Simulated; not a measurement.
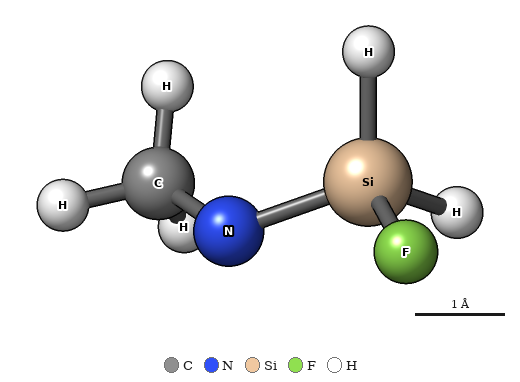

Fig. 1: The starting structure (ball-and-stick view, seen at an oblique angle).

# Geometry relaxation, with input and output: CH5FNSi

CH5FNSi, multiplicity 2, SMILES C[N][SiH2]F, computed with UKS PBE0-D4/def2-TZVP.

The geometry: PBE-D4/def2-SVP start. Figures and captions count atoms from 1; the log counts them from 0 in places.

### Output
```
Functional definition: PBE0
  name "PBE0"
  cite "Adamo & Barone, J. Chem. Phys. 110, 6158 (1999) doi:10.1063/1.478522"
  cite "Perdew, Burke & Ernzerhof, Phys. Rev. Lett. 77, 3865 (1996) doi:10.1103/PhysRevLett.77.3865"
  parent pbe
  parameter a = 0.25
  parameter kappa = 0.804
  parameter beta = 0.06672455060314922
  exchange = (1 - a)*pbe_x(kappa = kappa, mu = beta*pi^2/3) + a*exact_x
  correlation = pbe_c(beta = beta)
979 factors; their error is unknown
mean field evaluation 1: about -13189.6689 eV, gradient 4.1e1 eV
mean field evaluation 2: about -13178.7195 eV, gradient 6.4e1 eV
mean field evaluation 4: about -13196.5513 eV, gradient 4.4e0 eV
mean field evaluation 8: about -13196.6350 eV, gradient 1.7e-1 eV
mean field evaluation 16: about -13196.6774 eV, gradient 2.8e-3 eV
mean field -13196.67743532 eV, -484.9689507186 hartree, gradient 3.3e-5 eV, S^2 0.754809; 2 other end points of the search recorded, 0 dependent functions left out
the calculation of the forces begins
reference -13196.67746481 eV, -484.9689518023 hartree; 21, 20 occupied and 139, 140 virtual orbitals, 979 factors
relax step   1: F+E_penalty+E_count = -13196.79956998 eV  Δ(F+E_penalty+E_count) = +0.000e0 eV  max|allowed force component| = 8.074e-1 eV/Å  Δτ_max = 0.0000 Å  (56 SCF iters, accepted)
these checks for a lower state are left out or cut short: starts, cluster_reference, orbital_swaps, neighbouring_geometries, increment
979 factors; their error is unknown
mean field evaluation 32: about -13196.7291 eV, gradient 1.3e-4 eV
mean field -13196.72910770 eV, -484.9708496439 hartree, gradient 2.1e-5 eV, S^2 0.754663; 0 other end points of the search recorded, 0 dependent functions left out
the calculation of the forces begins
reference -13196.72913691 eV, -484.9708507172 hartree; 21, 20 occupied and 139, 140 virtual orbitals, 979 factors
relax step   2: F+E_penalty+E_count = -13196.85155897 eV  Δ(F+E_penalty+E_count) = -5.199e-2 eV  max|allowed force component| = 5.331e-1 eV/Å  Δτ_max = 0.0327 Å  (42 SCF iters, accepted)
these checks for a lower state are left out or cut short: starts, cluster_reference, orbital_swaps, neighbouring_geometries, increment
979 factors; their error is unknown
mean field -13196.74266080 eV, -484.9713477109 hartree, gradient 2.1e-5 eV, S^2 0.754591; 0 other end points of the search recorded, 0 dependent functions left out
the calculation of the forces begins
reference -13196.74268982 eV, -484.9713487774 hartree; 21, 20 occupied and 139, 140 virtual orbitals, 979 factors
relax step   3: F+E_penalty+E_count = -13196.86543401 eV  Δ(F+E_penalty+E_count) = -1.388e-2 eV  max|allowed force component| = 8.172e-2 eV/Å  Δτ_max = 0.0212 Å  (42 SCF iters, accepted)
these checks for a lower state are left out or cut short: starts, cluster_reference, orbital_swaps, neighbouring_geometries, increment
979 factors; their error is unknown
mean field -13196.74310722 eV, -484.9713641166 hartree, gradient 1.6e-5 eV, S^2 0.754590; 0 other end points of the search recorded, 0 dependent functions left out
the calculation of the forces begins
reference -13196.74313622 eV, -484.9713651822 hartree; 21, 20 occupied and 139, 140 virtual orbitals, 979 factors
relax step   4: F+E_penalty+E_count = -13196.86593784 eV  Δ(F+E_penalty+E_count) = -5.038e-4 eV  max|allowed force component| = 2.672e-2 eV/Å  Δτ_max = 0.0076 Å  (44 SCF iters, accepted)
these checks for a lower state are left out or cut short: starts, cluster_reference, orbital_swaps, neighbouring_geometries, increment
979 factors; their error is unknown
mean field -13196.74312821 eV, -484.9713648879 hartree, gradient 4.2e-5 eV, S^2 0.754574; 0 other end points of the search recorded, 0 dependent functions left out
the calculation of the forces begins
reference -13196.74315713 eV, -484.9713659506 hartree; 21, 20 occupied and 139, 140 virtual orbitals, 979 factors
relax step   5: F+E_penalty+E_count = -13196.86607908 eV  Δ(F+E_penalty+E_count) = -1.412e-4 eV  max|allowed force component| = 5.343e-2 eV/Å  Δτ_max = 0.0279 Å  (42 SCF iters, accepted)
these checks for a lower state are left out or cut short: starts, cluster_reference, orbital_swaps, neighbouring_geometries, increment
979 factors; their error is unknown
mean field evaluation 64: about -13196.7436 eV, gradient 1.9e-5 eV
mean field -13196.74357692 eV, -484.9713813779 hartree, gradient 1.9e-5 eV, S^2 0.754575; 0 other end points of the search recorded, 0 dependent functions left out
the calculation of the forces begins
reference -13196.74360581 eV, -484.9713824394 hartree; 21, 20 occupied and 139, 140 virtual orbitals, 979 factors
relax step   6: F+E_penalty+E_count = -13196.86656959 eV  Δ(F+E_penalty+E_count) = -4.905e-4 eV  max|allowed force component| = 1.139e-2 eV/Å  Δτ_max = 0.0138 Å  (42 SCF iters, accepted)
these checks for a lower state are left out or cut short: starts, cluster_reference, orbital_swaps, neighbouring_geometries, increment
979 factors; their error is unknown
mean field -13196.74368254 eV, -484.9713852593 hartree, gradient 2.0e-5 eV, S^2 0.754576; 0 other end points of the search recorded, 0 dependent functions left out
the calculation of the forces begins
reference -13196.74371145 eV, -484.9713863215 hartree; 21, 20 occupied and 139, 140 virtual orbitals, 979 factors
relax step   7: F+E_penalty+E_count = -13196.86665597 eV  Δ(F+E_penalty+E_count) = -8.637e-5 eV  max|allowed force component| = 2.403e-2 eV/Å  Δτ_max = 0.0135 Å  (42 SCF iters, accepted)
these checks for a lower state are left out or cut short: starts, cluster_reference, orbital_swaps, neighbouring_geometries, increment
979 factors; their error is unknown
mean field -13196.74374235 eV, -484.9713874571 hartree, gradient 2.0e-5 eV, S^2 0.754577; 0 other end points of the search recorded, 0 dependent functions left out
the calculation of the forces begins
reference -13196.74377124 eV, -484.9713885190 hartree; 21, 20 occupied and 139, 140 virtual orbitals, 979 factors
relax step   8: F+E_penalty+E_count = -13196.86673114 eV  Δ(F+E_penalty+E_count) = -7.517e-5 eV  max|allowed force component| = 9.603e-3 eV/Å  Δτ_max = 0.0136 Å  (42 SCF iters, accepted)
these checks for a lower state are left out or cut short: starts, cluster_reference, orbital_swaps, neighbouring_geometries, increment
979 factors; their error is unknown
mean field -13196.74374182 eV, -484.9713874377 hartree, gradient 1.4e-5 eV, S^2 0.754579; 0 other end points of the search recorded, 0 dependent functions left out
the calculation of the forces begins
reference -13196.74377071 eV, -484.9713884995 hartree; 21, 20 occupied and 139, 140 virtual orbitals, 979 factors
relax step   9: F+E_penalty+E_count = -13196.86673027 eV  Δ(F+E_penalty+E_count) = +8.748e-7 eV  max|allowed force component| = 5.711e-3 eV/Å  Δτ_max = 0.0042 Å  (35 SCF iters, rejected (line search))
these checks for a lower state are left out or cut short: starts, cluster_reference, orbital_swaps, neighbouring_geometries, increment
979 factors; their error is unknown
mean field -13196.74373633 eV, -484.9713872361 hartree, gradient 2.1e-5 eV, S^2 0.754576; 0 other end points of the search recorded, 0 dependent functions left out
the calculation of the forces begins
reference -13196.74376523 eV, -484.9713882978 hartree; 21, 20 occupied and 139, 140 virtual orbitals, 979 factors
relax step  10: F+E_penalty+E_count = -13196.86673421 eV  Δ(F+E_penalty+E_count) = -3.068e-6 eV  max|allowed force component| = 1.625e-2 eV/Å  Δτ_max = 0.0021 Å  (31 SCF iters, accepted)
these checks for a lower state are left out or cut short: starts, cluster_reference, orbital_swaps, neighbouring_geometries, increment
979 factors; their error is unknown
mean field evaluation 96: about -13196.7438 eV, gradient 3.0e-5 eV
mean field -13196.74375146 eV, -484.9713877919 hartree, gradient 2.6e-5 eV, S^2 0.754578; 0 other end points of the search recorded, 0 dependent functions left out
the calculation of the forces begins
reference -13196.74378035 eV, -484.9713888537 hartree; 21, 20 occupied and 139, 140 virtual orbitals, 979 factors
relax step  11: F+E_penalty+E_count = -13196.86674181 eV  Δ(F+E_penalty+E_count) = -7.604e-6 eV  max|allowed force component| = 9.153e-4 eV/Å  Δτ_max = 0.0015 Å  (30 SCF iters, accepted)
979 factors; their error is unknown
mean field evaluation 128: about -13196.5885 eV, gradient 1.7e0 eV
```

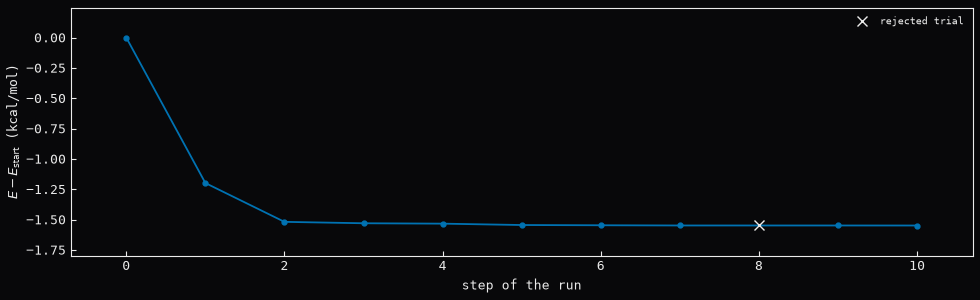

Fig. 2: Progress of the relaxation, step by step (the first geometry is step 0 here and step 1 in the log).

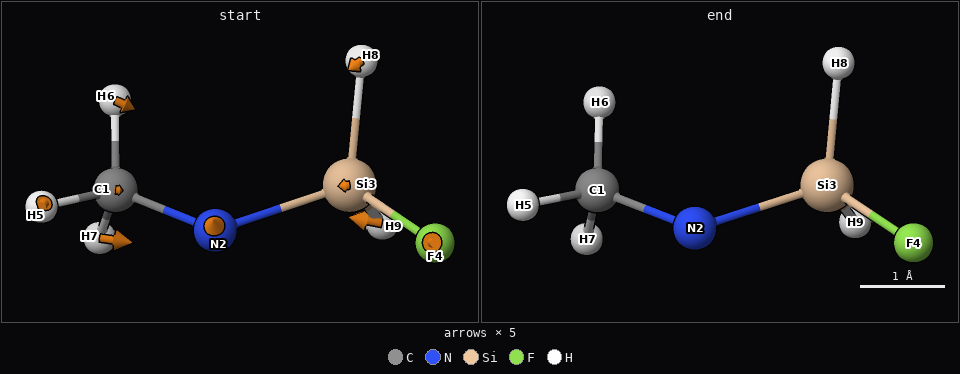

Fig. 3: Before (left) and after (right) the relaxation, at one scale (ball-and-stick view, seen on its broad side). The orange arrows give the displacements, magnified 5 times. Over 10 geometry steps the energy falls by 1.55 kcal/mol. Largest force component: 0.81 eV/Å at the start, 0.00092 eV/Å at the end. The line search rejected the trial step at point 8 (counted from 0) and went back. H9 moves most after the best rigid fit: 0.088 Å. Largest moves by element: H 0.088 Å, N 0.073 Å, F 0.068 Å, Si 0.031 Å, C 0.021 Å. Among the contacts that change: Si3–F4 1.633 → 1.592 Å, Si3–H8 1.507 → 1.486 Å, C1–H5 1.115 → 1.094 Å, C1–H6 1.120 → 1.100 Å. Among the angles that change: C1–N2–Si3 126.2° → 123.4°. (Atoms are counted from 1 in the order of the input.)

```
mean field -13196.74375146 eV, -484.9713877919 hartree, gradient 2.7e-5 eV, S^2 0.754578; 3 other end points of the search recorded, 0 dependent functions left out
the calculation of the forces begins
reference -13196.74378035 eV, -484.9713888537 hartree; 21, 20 occupied and 139, 140 virtual orbitals, 979 factors
Total energy: -13196.86677071 eV, -484.9759086658 hartree
Atom 0 at    -0.122333     1.358399    -0.362157 Å, force     0.000791    -0.000550    -0.000502 eV/Å
Atom 1 at    -0.726885     0.216460     0.223315 Å, force    -0.000819    -0.000068     0.000117 eV/Å
Atom 2 at     0.073391    -1.298563     0.391979 Å, force     0.000915     0.000391    -0.000318 eV/Å
Atom 3 at    -0.905884    -2.310355     1.134523 Å, force    -0.000501    -0.000209     0.000158 eV/Å
Atom 4 at    -0.651436     2.275599    -0.086694 Å, force    -0.000243    -0.000159     0.000370 eV/Å
Atom 5 at     0.949642     1.477039    -0.146803 Å, force     0.000632     0.000243     0.000227 eV/Å
Atom 6 at    -0.201060     1.267949    -1.458668 Å, force    -0.000514    -0.000004    -0.000175 eV/Å
Atom 7 at     1.291752    -1.159167     1.230414 Å, force    -0.000090     0.000239     0.000209 eV/Å
Atom 8 at     0.381214    -1.873461    -0.943010 Å, force    -0.000171     0.000117    -0.000086 eV/Å
Dipole moment:     0.371177     0.331945    -0.281135 e Å
```

### Trajectory as extended XYZ (Å, eV, eV/Å), 11 frames, from step=1 to step=11
```
9
Properties=species:S:1:pos:R:3:forces:R:3 step=1 energy=-13196.79957
C    -0.1247    1.3793   -0.3611    0.2695   0.4890  -0.3905
N    -0.7156    0.1989    0.1535    0.2259  -0.2815   0.0700
Si    0.0822   -1.3281    0.3922   -0.5298  -0.3575   0.3322
F    -0.9379   -2.3202    1.1936    0.8033   0.8074  -0.6374
H    -0.6907    2.2930   -0.0646    0.2781  -0.5568  -0.0848
H     0.9616    1.5341   -0.1379   -0.5959  -0.1531  -0.0471
H    -0.1909    1.3510   -1.4829    0.0056  -0.0619   0.5896
H     1.3258   -1.1922    1.2328   -0.3509  -0.0343  -0.1862
H     0.3785   -1.9618   -0.9426   -0.1059   0.1488   0.3542
9
Properties=species:S:1:pos:R:3:forces:R:3 step=2 energy=-13196.85156
C    -0.1220    1.3699   -0.3633    0.1367   0.2648  -0.1733
N    -0.7190    0.1994    0.1559    0.0704  -0.2612   0.0807
Si    0.0865   -1.3130    0.3841   -0.5331  -0.2910   0.3213
F    -0.9187   -2.2987    1.1782    0.4794   0.4651  -0.3810
H    -0.6764    2.2713   -0.0601    0.0876  -0.1636  -0.0415
H     0.9507    1.5075   -0.1326   -0.1855  -0.0518  -0.0213
H    -0.1906    1.3330   -1.4709    0.0048  -0.0143   0.2035
H     1.3069   -1.1735    1.2268   -0.0628   0.0079  -0.0642
H     0.3709   -1.9423   -0.9353    0.0025   0.0442   0.0758
9
Properties=species:S:1:pos:R:3:forces:R:3 step=3 energy=-13196.86543
C    -0.1205    1.3641   -0.3623    0.0226   0.0583  -0.0337
N    -0.7246    0.1987    0.1648   -0.0175  -0.0664   0.0411
Si    0.0784   -1.3071    0.3848   -0.0817  -0.0319   0.0448
F    -0.9070   -2.2868    1.1650    0.0288   0.0147  -0.0237
H    -0.6664    2.2639   -0.0629   -0.0061   0.0154   0.0086
H     0.9464    1.4900   -0.1308    0.0183  -0.0074   0.0097
H    -0.1905    1.3183   -1.4617    0.0014  -0.0060  -0.0264
H     1.2987   -1.1606    1.2169    0.0247   0.0199   0.0084
H     0.3739   -1.9267   -0.9309    0.0097   0.0034  -0.0287
9
Properties=species:S:1:pos:R:3:forces:R:3 step=4 energy=-13196.86594
C    -0.1203    1.3629   -0.3627    0.0153   0.0257  -0.0258
N    -0.7264    0.1990    0.1695   -0.0236  -0.0155   0.0267
Si    0.0761   -1.3068    0.3866   -0.0058   0.0018  -0.0022
F    -0.9061   -2.2903    1.1622   -0.0035  -0.0171   0.0041
H    -0.6629    2.2651   -0.0633   -0.0008   0.0027   0.0020
H     0.9477    1.4849   -0.1322    0.0069  -0.0030   0.0029
H    -0.1920    1.3138   -1.4624    0.0021  -0.0029  -0.0030
H     1.2975   -1.1552    1.2181    0.0051   0.0064   0.0024
H     0.3749   -1.9195   -0.9329    0.0044   0.0018  -0.0071
9
Properties=species:S:1:pos:R:3:forces:R:3 step=5 energy=-13196.86608
C    -0.1211    1.3579   -0.3599    0.0006   0.0534   0.0082
N    -0.7360    0.2058    0.1902    0.0259  -0.0316   0.0002
Si    0.0732   -1.3016    0.3850   -0.0089  -0.0016   0.0152
F    -0.8992   -2.2946    1.1601   -0.0119  -0.0267   0.0091
H    -0.6630    2.2657   -0.0829   -0.0241   0.0454   0.0154
H     0.9439    1.4847   -0.1188    0.0172  -0.0302   0.0135
H    -0.1759    1.2915   -1.4581   -0.0051  -0.0250  -0.0497
H     1.3008   -1.1516    1.2077    0.0051   0.0098   0.0015
H     0.3657   -1.9039   -0.9405    0.0010   0.0066  -0.0134
9
Properties=species:S:1:pos:R:3:forces:R:3 step=6 energy=-13196.86657
C    -0.1215    1.3577   -0.3607    0.0007   0.0015   0.0043
N    -0.7372    0.2083    0.1983    0.0094   0.0052   0.0009
Si    0.0715   -1.3000    0.3878    0.0108   0.0063  -0.0074
F    -0.8989   -2.3025    1.1535   -0.0076  -0.0114   0.0038
H    -0.6566    2.2706   -0.0825   -0.0022   0.0035   0.0016
H     0.9465    1.4746   -0.1258   -0.0008  -0.0012   0.0015
H    -0.1833    1.2837   -1.4593   -0.0033  -0.0054  -0.0075
H     1.2973   -1.1475    1.2136   -0.0047   0.0012   0.0012
H     0.3706   -1.8911   -0.9421   -0.0024   0.0004   0.0016
9
Properties=species:S:1:pos:R:3:forces:R:3 step=7 energy=-13196.86666
C    -0.1220    1.3584   -0.3624    0.0060   0.0147   0.0240
N    -0.7302    0.2114    0.2094   -0.0042   0.0163  -0.0065
Si    0.0731   -1.3000    0.3901    0.0105  -0.0045  -0.0036
F    -0.9035   -2.3050    1.1446   -0.0044  -0.0098   0.0040
H    -0.6547    2.2729   -0.0841   -0.0035  -0.0049   0.0038
H     0.9477    1.4774   -0.1358   -0.0038  -0.0020  -0.0109
H    -0.1935    1.2791   -1.4598    0.0041  -0.0122  -0.0106
H     1.2952   -1.1557    1.2225   -0.0034   0.0026   0.0008
H     0.3763   -1.8846   -0.9417   -0.0012  -0.0001  -0.0010
9
Properties=species:S:1:pos:R:3:forces:R:3 step=8 energy=-13196.86673
C    -0.1220    1.3585   -0.3621   -0.0051  -0.0002   0.0063
N    -0.7265    0.2156    0.2219   -0.0008   0.0096  -0.0031
Si    0.0736   -1.2991    0.3915   -0.0020   0.0008   0.0026
F    -0.9054   -2.3097    1.1361    0.0014  -0.0008  -0.0012
H    -0.6528    2.2751   -0.0869    0.0047  -0.0060  -0.0023
H     0.9495    1.4781   -0.1446   -0.0030  -0.0001  -0.0017
H    -0.1991    1.2685   -1.4588    0.0009   0.0007  -0.0001
H     1.2921   -1.1583    1.2296    0.0008  -0.0032  -0.0034
H     0.3790   -1.8749   -0.9438    0.0030  -0.0009   0.0029
9
Properties=species:S:1:pos:R:3:forces:R:3 step=9 energy=-13196.86673 accepted=F
C    -0.1226    1.3587   -0.3622    0.0018  -0.0046  -0.0014
N    -0.7265    0.2174    0.2253   -0.0005  -0.0018   0.0014
Si    0.0730   -1.2982    0.3924    0.0057  -0.0037  -0.0031
F    -0.9065   -2.3109    1.1336    0.0009   0.0042  -0.0007
H    -0.6517    2.2763   -0.0877    0.0006  -0.0014  -0.0014
H     0.9495    1.4776   -0.1472   -0.0003   0.0011   0.0005
H    -0.2011    1.2662   -1.4586   -0.0012   0.0024   0.0024
H     1.2922   -1.1608    1.2300   -0.0028   0.0027   0.0038
H     0.3821   -1.8723   -0.9427   -0.0041   0.0011  -0.0015
9
Properties=species:S:1:pos:R:3:forces:R:3 step=10 energy=-13196.86673
C    -0.1223    1.3581   -0.3621    0.0008   0.0063   0.0003
N    -0.7272    0.2164    0.2223   -0.0071  -0.0162   0.0073
Si    0.0734   -1.2986    0.3918   -0.0023   0.0068  -0.0014
F    -0.9056   -2.3098    1.1352   -0.0001  -0.0016   0.0004
H    -0.6515    2.2752   -0.0866   -0.0003   0.0024  -0.0005
H     0.9493    1.4763   -0.1455    0.0070   0.0035  -0.0017
H    -0.2004    1.2680   -1.4586    0.0011   0.0013  -0.0050
H     1.2920   -1.1581    1.2297    0.0002  -0.0013   0.0001
H     0.3806   -1.8736   -0.9433    0.0006  -0.0013   0.0005
9
Properties=species:S:1:pos:R:3:forces:R:3 step=11 energy=-13196.86674
C    -0.1223    1.3584   -0.3622    0.0008  -0.0006  -0.0005
N    -0.7269    0.2165    0.2233   -0.0008  -0.0001   0.0001
Si    0.0734   -1.2986    0.3920    0.0009   0.0004  -0.0003
F    -0.9059   -2.3104    1.1345   -0.0005  -0.0002   0.0002
H    -0.6514    2.2756   -0.0867   -0.0002  -0.0002   0.0004
H     0.9496    1.4770   -0.1468    0.0006   0.0002   0.0002
H    -0.2011    1.2679   -1.4587   -0.0005   0.0000  -0.0002
H     1.2918   -1.1592    1.2304   -0.0001   0.0002   0.0002
H     0.3812   -1.8735   -0.9430   -0.0002   0.0001  -0.0001
```

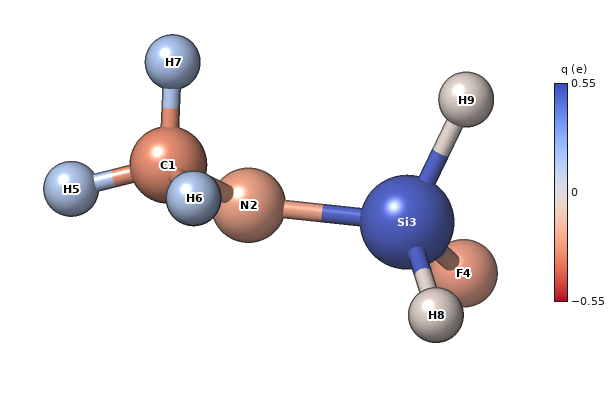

Fig. 4: Mulliken charges, as the colour of each atom (ball-and-stick view, seen at a tilt; atoms are numbered from 1 in the order of the input). By element: C −0.30, N −0.26, Si +0.52, F −0.31 and H −0.04 to +0.15 e.

This output came from the following input.

### Input
```yaml
crystal:
  periodic: [false, false, false]
  atoms:
    - {symbol: C, position_ang: [-0.124743, 1.379334, -0.361141]}
    - {symbol: N, position_ang: [-0.715556, 0.198902, 0.153500]}
    - {symbol: Si, position_ang: [0.082206, -1.328137, 0.392166]}
    - {symbol: F, position_ang: [-0.937852, -2.320191, 1.193610]}
    - {symbol: H, position_ang: [-0.690699, 2.292963, -0.064609]}
    - {symbol: H, position_ang: [0.961607, 1.534146, -0.137913]}
    - {symbol: H, position_ang: [-0.190896, 1.350958, -1.482889]}
    - {symbol: H, position_ang: [1.325827, -1.192249, 1.232771]}
    - {symbol: H, position_ang: [0.378506, -1.961826, -0.942596]}
basis:
  gaussian: {orbitals: def2-TZVP}
magnetization: {spin_polarized: true, initial_magnetization: 1}
hamiltonian: {xc: pbe0, dispersion: d4}
relax: {f_tol: 0.005, max_steps: 150}
```

Launch command:
```bash
dft run in.yaml --threads 4 --pin off --events-out ev --progress --plain --max-ram 10444MiB
```

### Key numbers

```tsv
quantity	value
outcome	converged
total energy	−13196.8668 eV
mean-field energy	−13196.7438 eV
dispersion energy	−0.1230 eV
⟨S²⟩	0.755
SCF solution under orbital rotations	stable
largest force (length of the vector) at the end	0.001 eV/Å
dipole moment	2.75 D
hardware	4 threads of Arm Neoverse V2, 23 GiB of memory available, shared host
wall time	30 s (CPU time 1.9 min)
peak memory	0.4 GiB
```
